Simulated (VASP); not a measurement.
# ZrPbO₃: electron bands

ZrPbO₃ in the cubic space group Pm3̄m, a = 4.152 Å. These bands were calculated in VASP with the LDA functional (6 × 6 × 6 k-points). Zero is the top of the valence band.

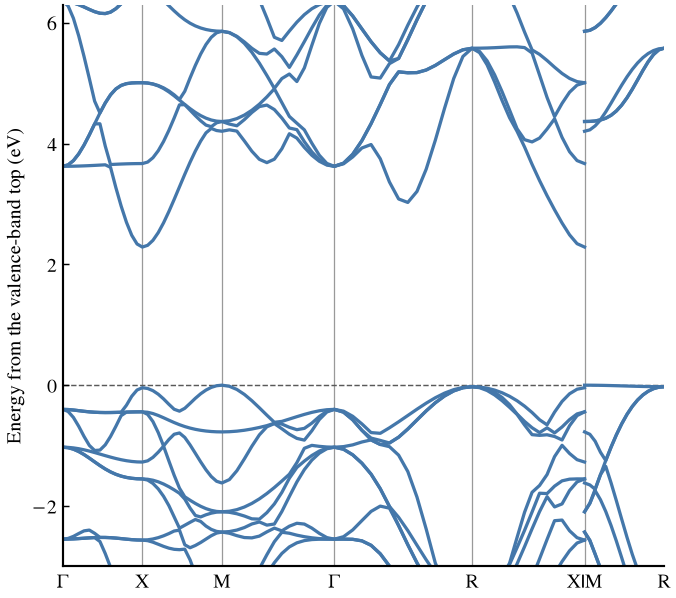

On the lines shown, the highest filled state is at M, the lowest empty one at X. The gap between them is 2.29 eV and indirect; the smallest vertical gap is 2.33 eV, at X. Gaps from LDA tend to fall short of measured ones, often by a third or more. The run leaves out spin–orbit coupling, which for Pb splits and shifts bands noticeably.

```
point  highest filled (eV)  lowest empty (eV)  difference (eV)
    Γ                −0.40               3.62             4.02
    X                −0.04               2.29             2.33
    M                 0.00               4.20             4.20
    R                −0.03               5.58             5.60
```

Run time: 92 s on 4 MPI ranks of AMD EPYC 7R43 (Zen 3), shared host (VASP, SCF and bands, LDA, ZrPbO3, 5 atoms, k-mesh 6×6×6, cutoff 520 eV).
